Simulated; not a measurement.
# P on the O site in Al₂O₃: how the atoms around it move

P on the O site in Al₂O₃, a crystal with space group R3̄c: charge state +1, in a supercell of 80 atoms whose total spin moment was set to 2 μB. The atoms were relaxed with PBEsol.

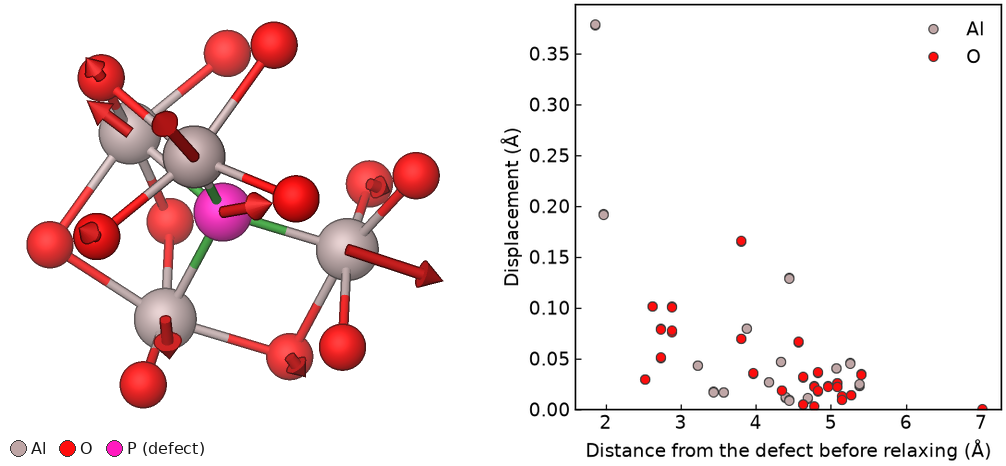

Left: the surroundings of the defect before relaxing, with arrows 4 times as long as the displacements. Right: how far each other atom moves.

The nearest neighbours of the P atom are four Al. Their distance from it grows from 1.92 to 2.23 Å on average. P itself leaves the site's centre by 0.24 Å. The largest displacement of another atom is 0.38 Å; beyond 4.8 Å, half the shortest distance between a defect and its periodic image, no atom moves by more than 0.05 Å.

Measured cost: 3.5 min on 4 threads of Arm Neoverse N1, shared host (relaxation of atoms, PBEsol, spin-polarised, Al32PO47, 80 atoms, charge +1, k-mesh 1×1×1, cutoff 420 eV).
